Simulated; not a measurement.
# Charge state +1 of Zr_Al in AlN (P6_3mc)

One charge state (+1) of a substitutional impurity in AlN (P6_3mc), run in a cell of 72 host atoms with 1 Al taken out and 1 Zr put in.

Method: plane-wave PAW DFT, r2SCAN; relaxation and single points of a defect supercell at fixed charge in a uniform background.

### 1. The structure

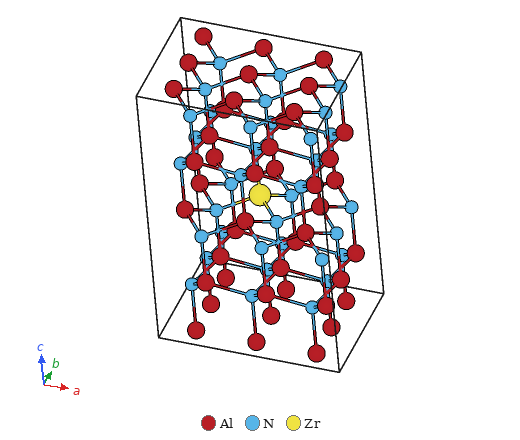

Start, viewed slightly off an axis; aluminium red, nitrogen blue, zirconium yellow. Some periodic images of atoms are drawn too.

The cell holds 72 atoms: 35 Al, 36 N and 1 Zr. Cell: a = 9.320 Å, b = 9.320 Å, c = 9.956 Å, α = 90.0°, β = 90.0°, γ = 120.0°. It derives from AlN (space group P6_3mc). Nearest the centre at fractional (0.444, 0.556, 0.500): Zr34 at 0.00 Å, N11 at 1.89 Å, N43 at 1.89 Å, N35 at 1.89 Å, N40 at 1.90 Å, Al9 at 3.07 Å, Al13 at 3.07 Å, Al41 at 3.07 Å. The cell carries charge +1.

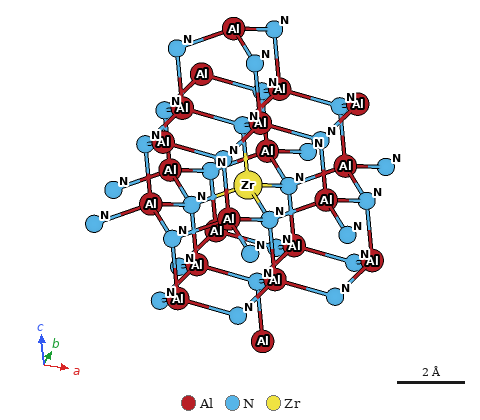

The atoms within 5 Å of the centre.

As a file:

```xyz
72
Lattice="9.3196 0.0000 0.0000 -4.6598 8.0710 0.0000 0.0000 0.0000 9.9565" Properties=species:S:1:pos:R:3 pbc="T T T"
Al    1.5533    0.8968    2.4852
Al    0.0000    1.7936    4.9743
N     1.5533    0.8968    4.3848
N     0.0000    1.7936    1.8957
Al    1.5533    0.8968    7.4634
Al    0.0000    1.7936    9.9525
N     1.5533    0.8968    9.3631
N     0.0000    1.7936    6.8739
Al    0.0000    3.5871    2.4852
Al   -1.5533    4.4839    4.9743
N     0.0000    3.5871    4.3848
N    -1.5533    4.4839    1.8957
Al    0.0000    3.5871    7.4634
Al   -1.5533    4.4839    9.9525
N     0.0000    3.5871    9.3631
N    -1.5533    4.4839    6.8739
Al   -1.5533    6.2774    2.4852
Al   -3.1065    7.1742    4.9743
N    -1.5533    6.2774    4.3848
N    -3.1065    7.1742    1.8957
Al   -1.5533    6.2774    7.4634
Al   -3.1065    7.1742    9.9525
N    -1.5533    6.2774    9.3631
N    -3.1065    7.1742    6.8739
Al    4.6598    0.8968    2.4852
Al    3.1065    1.7936    4.9743
N     4.6598    0.8968    4.3848
N     3.1065    1.7936    1.8957
Al    4.6598    0.8968    7.4634
Al    3.1065    1.7936    9.9525
N     4.6598    0.8968    9.3631
N     3.1065    1.7936    6.8739
Al    3.1065    3.5871    2.4852
Zr    1.5533    4.4839    4.9743
N     3.1065    3.5871    4.3848
N     1.5533    4.4839    1.8957
Al    3.1065    3.5871    7.4634
Al    1.5533    4.4839    9.9525
N     3.1065    3.5871    9.3631
N     1.5533    4.4839    6.8739
Al    1.5533    6.2774    2.4852
Al    0.0000    7.1742    4.9743
N     1.5533    6.2774    4.3848
N     0.0000    7.1742    1.8957
Al    1.5533    6.2774    7.4634
Al    0.0000    7.1742    9.9525
N     1.5533    6.2774    9.3631
N     0.0000    7.1742    6.8739
Al    7.7663    0.8968    2.4852
Al    6.2130    1.7936    4.9743
N     7.7663    0.8968    4.3848
N     6.2130    1.7936    1.8957
Al    7.7663    0.8968    7.4634
Al    6.2130    1.7936    9.9525
N     7.7663    0.8968    9.3631
N     6.2130    1.7936    6.8739
Al    6.2130    3.5871    2.4852
Al    4.6598    4.4839    4.9743
N     6.2130    3.5871    4.3848
N     4.6598    4.4839    1.8957
Al    6.2130    3.5871    7.4634
Al    4.6598    4.4839    9.9525
N     6.2130    3.5871    9.3631
N     4.6598    4.4839    6.8739
Al    4.6598    6.2774    2.4852
Al    3.1065    7.1742    4.9743
N     4.6598    6.2774    4.3848
N     3.1065    7.1742    1.8957
Al    4.6598    6.2774    7.4634
Al    3.1065    7.1742    9.9525
N     4.6598    6.2774    9.3631
N     3.1065    7.1742    6.8739
```

Known beforehand: the electronic dielectric constant, (4.49, 4.49, 4.72), and the static one, (8.15, 8.15, 9.65), computed on the host (DFPT, PBEsol, on the r2SCAN cell), and a cell off the functional's own equilibrium shifts the ionic part.

The cell's shortest repeat is 9.3 Å.

### 2. Relaxation, r2SCAN

Each atom starts 0.05 Å or so off its site in a random direction: a symmetric start keeps its symmetry, and would miss off-centre moves and Jahn–Teller distortions. Forces are taken at one point at (¼, ¼, ¼). The cell holds 1 electron fewer than the neutral one, with a uniform background that keeps it neutral on the whole.

qp1.relax/input.yaml

```yaml
crystal:
  lattice:
    - [3.10652185, 3.0e-08, 0.0]
    - [-1.55326095, 2.69032682, 0.0]
    - [0.0, 0.0, 4.97823886]
  atoms:
    - { symbol: Al, position: [0.66666667, 0.33333333, 0.49920333] }
    - { symbol: Al, position: [0.33333333, 0.66666667, 0.99920333] }
    - { symbol: "N", position: [0.66666667, 0.33333333, 0.88079667] }
    - { symbol: "N", position: [0.33333333, 0.66666667, 0.38079667] }
  supercell: [3, 3, 2]
  defects: [{ substitution: { at: 33, symbol: Zr } }]
total_charge: 1
basis:
  ecutwfc: 500
  xc_grid: 2
hamiltonian:
  xc: r2scan
  pseudopotentials: { kind: paw, paw: { folder: soft_1 } }
kpoints:
  mp_grid: { grid: [1, 1, 1], shift: [0.25, 0.25, 0.25] }
scf:
  occupations: { method: fixed }
  max_iter: 80
output:
  forces: true
  charged_corrections: { epsilon: [4.49, 4.49, 4.72], static_epsilon: [8.15, 8.15, 9.65] }
relax:
  f_tol: 0.02
  max_steps: 80
  random_displacement: { amplitude: 0.05, seed: 5467 }
checkpoint:
  write: "../qp1.relax.run"
  compress: false
  write_wavefunctions: true
  write_every: 100000
```

Started as:

```bash
> dft run input.yaml --threads 4 --pin off --max-ram 7536MiB --backend cpu --events-out ev --progress --plain --runs-dir out
```

Numbers of over 12 decimals in the logs are rounded to 6 here.

Output:

```text
[... repeated set-up lines and file paths are left out, and long positions are rounded to six places ...]
Engine: dft, aarch64-unknown-linux-gnu
Pseudopotentials: kind: paw
Pseudopotential: Al, paw, valence charge 3, recommended cutoff 500 eV (meta_gga), soft_1/Al.paw
Pseudopotential: N, paw, valence charge 5, recommended cutoff 500 eV (meta_gga), soft_1/N.paw
Pseudopotential: Zr, paw, valence charge 12, recommended cutoff 500 eV (meta_gga), soft_1/Zr.paw
Functional definition: r2SCAN
  parameter k0 = 0.174
  parameter k1 = 0.065
  parameter a1 = 4.9479
  exchange = r2scan_x(k0 = k0, k1 = k1, a1 = a1)
  correlation = r2scan_c
Crystal: 72 atoms, lattice volume = 748.907 Å³
Basis set: ecut = 500 eV, 18913 PW (Γ), exchange–correlation on 144×144×150 points (8 copies of the dense FFT grid, shifted against one another)
Bands: 220, of which v1, the nominal top of the filled ones, is band 148 counted from 1 (147 counted from 0)
Symmetry: 1 space group operations
k-points: 1
Non-local potential: Al, projectors of the file, l = 0: 2, l = 1: 2, l = 2: 1
Non-local potential: N, projectors of the file, l = 0: 2, l = 1: 2, l = 2: 1
Non-local potential: Zr, projectors of the file, l = 0: 3, l = 1: 2, l = 2: 2, l = 3: 1
PAW form: soft (Blöchl's): semilocal exchange-correlation on the pseudo side does not see the compensation charge
PAW frozen core: Al, regenerated for the run's functional (the file was generated under x = pbe(κ = 0.804, μ = 0.219515), c = pbe(β = 0.066725))
PAW frozen core: N, regenerated for the run's functional (the file was generated under x = pbe(κ = 0.804, μ = 0.219515), c = pbe(β = 0.066725))
PAW frozen core: Zr, regenerated for the run's functional (the file was generated under x = pbe(κ = 0.804, μ = 0.219515), c = pbe(β = 0.066725))
PAW one-centre angular grid: Al, 302 points (default); XC on 160 Gauss nodes
PAW one-centre angular grid: N, 302 points (default); XC on 160 Gauss nodes
PAW one-centre angular grid: Zr, 590 points (default); XC on 160 Gauss nodes
Initial density: superposition of atomic densities (chi_scale 0.1, normalization cell, long waves kept (reshape's long-wave potential 0.29 eV rms))
Initial wavefunctions: pseudopotential atomic-orbital guess
Functional: x = r2scan, c = r2scan; τ floored in thin density (d = 2e-4 eV/Å³)
SCF iter   1: F=—  HF=-37127.373472 eV  |F-HF|=—  |Δ(HF+E_count)|=         —  Δρ=1.38e-1  dr2=1.79e2  dr2_τ=2.01e1  ethr=3.10e-3  ⟨swp⟩=4.0  Hψ=708  notcnv=0  defer=70
preconditioner: auto → Resta (q_TF=auto, 2.337 Å⁻¹)  ε∞=3.4  [insulator: Δε(μ)=3.988 eV  Ē_g=14.968 eV  n_scr=162 (ndim 8)  ℏωp=23.0 eV  f_vac=0.000  ε∞_Penn≈3.4]
SCF iter   2: F=—  HF=-37082.091519 eV  |F-HF|=—  |Δ(HF+E_count)|=    4.53e1  Δρ=4.79e-2  dr2=1.40e1  dr2_τ=3.79e0  ethr=3.10e-3  ⟨swp⟩=4.0  Hψ=492  notcnv=0  defer=67
SCF iter   3: F=—  HF=-37085.379994 eV  |F-HF|=—  |Δ(HF+E_count)|=    3.29e0  Δρ=2.38e-2  dr2=2.92e0  dr2_τ=1.87e-1  ethr=3.10e-3  ⟨swp⟩=3.0  Hψ=240  notcnv=0  defer=67
SCF iter   4: F=—  HF=-37085.692598 eV  |F-HF|=—  |Δ(HF+E_count)|=   3.13e-1  Δρ=3.76e-3  dr2=7.50e-2  dr2_τ=2.76e-2  ethr=9.85e-4  ⟨swp⟩=3.0  Hψ=379  notcnv=0  defer=69
SCF iter   5: F=—  HF=-37085.697566 eV  |F-HF|=—  |Δ(HF+E_count)|=   4.97e-3  Δρ=9.33e-4  dr2=5.21e-3  dr2_τ=1.07e-3  ethr=2.53e-5  ⟨swp⟩=4.0  Hψ=306  notcnv=0  defer=70
SCF iter   6: F=—  HF=-37085.697353 eV  |F-HF|=—  |Δ(HF+E_count)|=   2.12e-4  Δρ=4.07e-4  dr2=1.12e-3  dr2_τ=1.90e-4  ethr=1.76e-6  ⟨swp⟩=2.0  Hψ=363  notcnv=0  defer=70
SCF iter   7: F=—  HF=-37085.697327 eV  |F-HF|=—  |Δ(HF+E_count)|=   2.63e-5  Δρ=8.15e-5  dr2=4.94e-5  dr2_τ=3.15e-6  ethr=3.78e-7  ⟨swp⟩=2.0  Hψ=293  notcnv=0  defer=70
SCF iter   8: F=-37085.697333 eV  HF=-37085.697336 eV  |F-HF|=3.37e-6  |Δ(HF+E_count)|=   9.28e-6  Δρ=2.62e-5  dr2=4.90e-6  dr2_τ=7.25e-7  ethr=3.38e-9  ⟨swp⟩=4.0  Hψ=579  notcnv=0
SCF 1 converged in 8 iterations: F = -37085.697333 eV  dr2 = 4.90e-6
  greatest PAW one-centre occupation: 1.007 electrons in one spin orbital (limit 2), on the Zr atom at site 33 (counted from 0), in its partial waves of l = 0
relax step   1: F+E_penalty+E_count = -37085.69733298 eV  Δ(F+E_penalty+E_count) = +0.000e0 eV  max|allowed force component| = 6.054e0 eV/Å  Δτ_max = 0.0000 Å  (8 SCF iters, dr2 threshold 1.00e-5 eV, accepted)
[... the SCF cycles and remarks between the steps are left out from here to the last step ...]
relax step   2: F+E_penalty+E_count = -37088.96867025 eV  Δ(F+E_penalty+E_count) = -3.271e0 eV  max|allowed force component| = 1.022e0 eV/Å  Δτ_max = 0.1562 Å  (6 SCF iters, dr2 threshold 1.00e-4 eV, accepted)
relax step   3: F+E_penalty+E_count = -37089.66282952 eV  Δ(F+E_penalty+E_count) = -6.942e-1 eV  max|allowed force component| = 1.996e-1 eV/Å  Δτ_max = 0.0449 Å  (6 SCF iters, dr2 threshold 6.53e-5 eV, accepted)
relax step   4: F+E_penalty+E_count = -37089.64990913 eV  Δ(F+E_penalty+E_count) = +1.292e-2 eV  max|allowed force component| = 1.604e-1 eV/Å  Δτ_max = 0.0229 Å  (6 SCF iters, dr2 threshold 2.49e-6 eV, rejected (line search))
relax step   5: F+E_penalty+E_count = -37089.66864576 eV  Δ(F+E_penalty+E_count) = -5.816e-3 eV  max|allowed force component| = 2.850e-2 eV/Å  Δτ_max = 0.0108 Å  (7 SCF iters, accepted)
relax step   6: F+E_penalty+E_count = -37089.66827291 eV  Δ(F+E_penalty+E_count) = +3.728e-4 eV  max|allowed force component| = 1.124e-1 eV/Å  Δτ_max = 0.0086 Å  (6 SCF iters, rejected (line search))
SCF iter   1: F=—  HF=-37089.668339 eV  |F-HF|=—  |Δ(HF+E_count)|=         —  Δρ=3.13e-4  dr2=3.97e-4  dr2_τ=3.62e-3  ethr=1.37e-6  ⟨swp⟩=5.0  Hψ=431  notcnv=0  defer=70
SCF iter   2: F=—  HF=-37089.669395 eV  |F-HF|=—  |Δ(HF+E_count)|=   1.06e-3  Δρ=1.72e-4  dr2=9.44e-5  dr2_τ=8.34e-6  ethr=1.34e-7  ⟨swp⟩=2.0  Hψ=378  notcnv=0  defer=70
SCF iter   3: F=—  HF=-37089.668871 eV  |F-HF|=—  |Δ(HF+E_count)|=   5.24e-4  Δρ=3.57e-5  dr2=6.73e-6  dr2_τ=1.56e-6  ethr=3.19e-8  ⟨swp⟩=2.0  Hψ=294  notcnv=0  defer=67
SCF iter   4: F=—  HF=-37089.668872 eV  |F-HF|=—  |Δ(HF+E_count)|=   1.08e-6  Δρ=9.29e-6  dr2=4.49e-7  dr2_τ=8.18e-8  ethr=2.27e-9  ⟨swp⟩=2.0  Hψ=300  notcnv=0  defer=67
SCF iter   5: F=-37089.668872 eV  HF=-37089.668872 eV  |F-HF|=1.29e-8  |Δ(HF+E_count)|=   1.76e-7  Δρ=2.61e-6  dr2=3.75e-8  dr2_τ=5.77e-9  ethr=3.38e-11  ⟨swp⟩=4.0  Hψ=664  notcnv=0
SCF 7 converged in 5 iterations: F = -37089.668872 eV  dr2 = 3.75e-8
relax step   7: F+E_penalty+E_count = -37089.66887212 eV  Δ(F+E_penalty+E_count) = -2.264e-4 eV  max|allowed force component| = 5.098e-3 eV/Å  Δτ_max = 0.0026 Å  (5 SCF iters, accepted)
NSCF: frozen V_eff on 1 k-points
the band table was solved once a step of the walk had ended and its energy, with any forces and stress, was formed, with the checks that follow a solve (1236 applications of the Hamiltonian). They found nothing against the state; [...]
iter 1 solved again at ethr=1.27e-11 eV; its pass at ethr=3.10e-3 eV (dr2=3.75e-8 eV) is discarded
SCF iter   1: F=—  HF=-37089.668872 eV  |F-HF|=—  |Δ(HF+E_count)|=         —  Δρ=2.61e-6  dr2=3.74e-8  dr2_τ=5.77e-9  ethr=1.27e-11  ⟨swp⟩=1.0  Hψ=610  notcnv=0
SCF iter   2: F=-37089.668872 eV  HF=-37089.668872 eV  |F-HF|=9.61e-9  |Δ(HF+E_count)|=   1.24e-8  Δρ=1.48e-6  dr2=1.15e-8  dr2_τ=9.07e-10  ethr=1.26e-11  ⟨swp⟩=3.0  Hψ=520  notcnv=0
SCF 8 converged in 2 iterations: F = -37089.668872 eV  dr2 = 1.15e-8
NSCF: frozen V_eff on 1 k-points
the band table was solved once a step of the walk had ended and its energy, with any forces and stress, was formed, with the checks that follow a solve (784 applications of the Hamiltonian). They found nothing against the state; [...]
SCF converged after 2 iterations
Free energy (F): -37089.668872 eV
Harris-Foulkes:  -37089.668872 eV  (|F-HF|=9.61e-9)
Internal energy: -37089.668872 eV  (E = F + TS)
E sigma→0 (E₀):  -37089.668872 eV
Fermi energy:    6.957667 eV
--- Per-component energies (eV) ---
  E_band       = 298.932119
  E_kinetic    = 5970.108656
  E_local      = -8539.032805  (includes V_loc(G=0)·N_el)
  E_nonlocal   = 1635.127210
  E_hartree    = 3191.281049
  E_xc         = -3575.566219
  E_vxc        = -4407.660311  (∫ρ·V_xc dr)
  E_paw        = -24285.833370  (= ΣΔE_a)
  E_vpaw       = -978.676603  (= ΣTr[D̂ρ^β])
  E_aug_tail   = 0.000408  (compensation charges beyond the density's cutoff)
  E_vtau       = 236.503442  (kinetic-family band-sum trace: ∫τ·v_τ [+ j·A + Jᵃ·Aᵃ] dr)
  E_ewald      = -11482.420942
  E_core_change = -3.332858  (= ΣΔE_core)
  E_smearing   = -0.000000  (= −TS)
  E_closure    = -0.000000  (closes the sum)
  E_deformation_potential = 17.596855  (in the stress; not in F)
  Σ components = -37089.668872   (vs F -37089.668872, Δ=0.00e0)
--- Forces (eV/Å), atoms counted from 1 ---
  atom   1  Al    -0.00014782     0.00074485    -0.00111972
  atom   2  Al    -0.00282281    -0.00163035     0.00062733
  [... 6 atoms left out ...]
  atom   9  Al    -0.00291217    -0.00102698    -0.00407684
  [... 1 atom left out ...]
  atom  11  N      0.00324100     0.00104835     0.00157460
  [... 1 atom left out ...]
  atom  13  Al     0.00024213    -0.00047505     0.00206403
  [... 20 atoms left out ...]
  atom  34  Zr     0.00106309     0.00194078     0.00112856
  atom  35  N      0.00506951    -0.00371336     0.00110416
  [... 1 atom left out ...]
  atom  37  Al     0.00029989     0.00005290    -0.00269308
  [... 2 atoms left out ...]
  atom  40  N     -0.00215550     0.00046621    -0.00285389
  atom  41  Al    -0.00110339     0.00286804     0.00198569
  [... 1 atom left out ...]
  atom  43  N     -0.00006170     0.00196016     0.00044225
  [... 1 atom left out ...]
  atom  45  Al     0.00326564     0.00033132    -0.00178877
  [... 27 atoms left out ...]
  max |Σ_I F_I| component: 5.25e-3 eV/Å
--- Charged-cell corrections in eV (Makov–Payne, q = +1.000 e, ε = [8.150, 8.150, 9.650]) ---
  F (periodic)     = -37089.668872  (uncorrected; the corrections below are reported, never added to it)
  E_corr1          = +0.262777  (monopole, q²α_M/2ε̄L, of the cell on which ε is isotropic)
  F Makov-Payne    = -37089.406095  (F + E_corr1; no measured alignment; for a localised charge, not one spread in a band: unchecked)
  no potential alignment in this run, which stands beside a crystal: run the host's input off dft write-host-input, and read the two finished runs by dft place-levels (neither reads a slab, a wire or a sheet, whose cell leaves a vacuum)
--- Band table (eV) ---
  k-point 0: bands = ["-41.5437", "-19.2106", "-19.2105", "-19.1508", [... 212 left out ...] "18.0264", "18.0608", "18.0868", "18.2204"]
--- Relaxed structure (7 steps of the walk, 5 accepted, 0 SCFs on fresh bases) ---
  F+E_penalty+E_count = -37089.66887212 eV   max|allowed force component| = 5.098e-3 eV/Å
  atoms:
    - { symbol: Al, position: [0.222060, 0.110203, 0.249518] }
    - { symbol: Al, position: [0.105675, 0.216506, 0.500496] }
    [... 6 atoms left out ...]
    - { symbol: Al, position: [0.216129, 0.440999, 0.244029] }
    [... 1 atom left out ...]
    - { symbol: N, position: [0.204028, 0.435438, 0.434979] }
    [... 1 atom left out ...]
    - { symbol: Al, position: [0.218202, 0.441950, 0.755628] }
    [... 20 atoms left out ...]
    - { symbol: Zr, position: [0.444868, 0.554637, 0.494288] }
    - { symbol: N, position: [0.564829, 0.434676, 0.434883] }
    [... 1 atom left out ...]
    - { symbol: Al, position: [0.557743, 0.441835, 0.755786] }
    [... 2 atoms left out ...]
    - { symbol: N, position: [0.444813, 0.554851, 0.701549] }
    - { symbol: Al, position: [0.558545, 0.783410, 0.244020] }
    [... 1 atom left out ...]
    - { symbol: N, position: [0.564084, 0.795488, 0.435028] }
    [... 1 atom left out ...]
    - { symbol: Al, position: [0.557626, 0.781400, 0.755644] }
    [... 27 atoms left out ...]
```

Run time: 82 s. Hardware: 4 threads of Arm Neoverse V2, shared host; peak memory 1.7 GiB; 5.2 min of CPU time.

Relaxation path:

```tsv
step	energy less that of the first step (eV)	largest force component (eV/Å)
1	0.0000	6.0538
2	-3.2713	1.0224
3	-3.9655	0.1996
4	-3.9526	0.1604
5	-3.9713	0.0285
6	-3.9709	0.1124
7	-3.9715	0.0051
```

Relaxation steps 4, 6 were tried and not accepted.

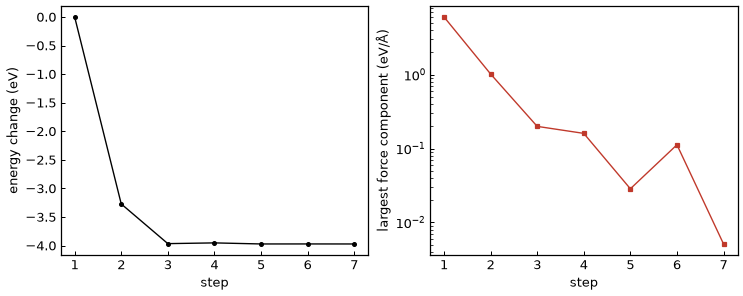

Energy and largest force along the relaxation.

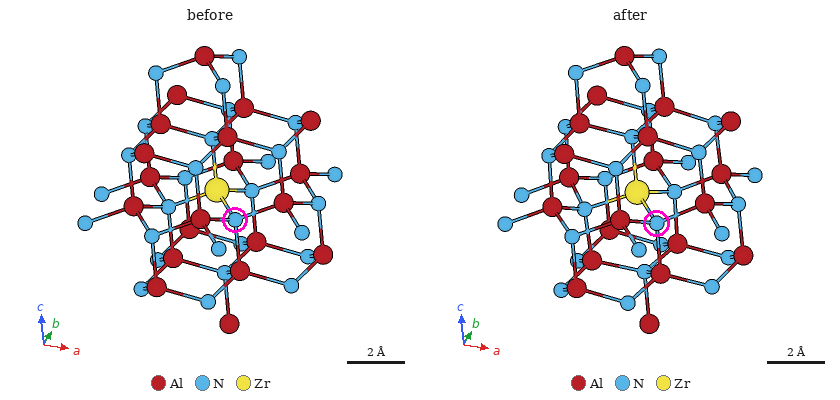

Before and after: the atoms that start within 5 Å of the centre. N35, which moves most, is ringed if it is among them.

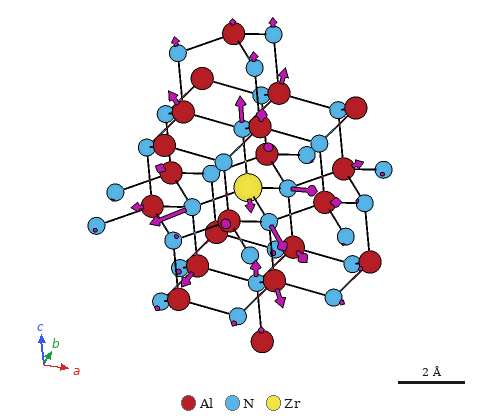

Displacements in the relaxation from the typed sites near the centre, exaggerated, the mean shift taken out; the longest in the cell stands for 0.16 Å.

The atoms that moved most (Å, from the sites as typed, ahead of the random displacement, the mean shift of all atoms taken out):

```tsv
atom	dx	dy	dz	length
N35	0.129	-0.075	-0.058	0.160
N11	-0.130	-0.069	-0.057	0.158
N43	-0.006	0.147	-0.057	0.158
N40	0.004	-0.002	0.108	0.108
Al33	0.045	-0.026	-0.062	0.081
Al9	-0.043	-0.024	-0.059	0.077
Al41	-0.001	0.049	-0.059	0.077
N36	0.004	-0.002	0.071	0.071
```

The largest force component ends at 0.0051 eV/Å, within the tolerance of 0.02 eV/Å. The energy fell by 3.97 eV, counted from the randomly displaced start.

Neighbours of Zr34 at the end:

```tsv
atom	distance (Å)
N35	2.025
N43	2.032
N11	2.032
N40	2.064
N36	2.952
Al33	3.100
Al9	3.101
Al41	3.101
Al26	3.155
Al58	3.155
Al2	3.157
Al66	3.157
```

[end of part 1 of 2]

[Logs are printed without paths, hosts, clocks, repeated set-up lines and the standing remarks that a program may print on its own settings, such as how far it seeks lower states.]

[Hosts, paths, dates, database ids (printed as entryN), source tags and the programs' standing remarks are cut or masked in the printed files.]

[A defect's name tells the site on which it was built; relaxed atoms can leave that site.]

[For some hosts the program warned that the k-mesh of the response run may be too coarse for force constants and the static dielectric constant; such warnings are not shown here.]
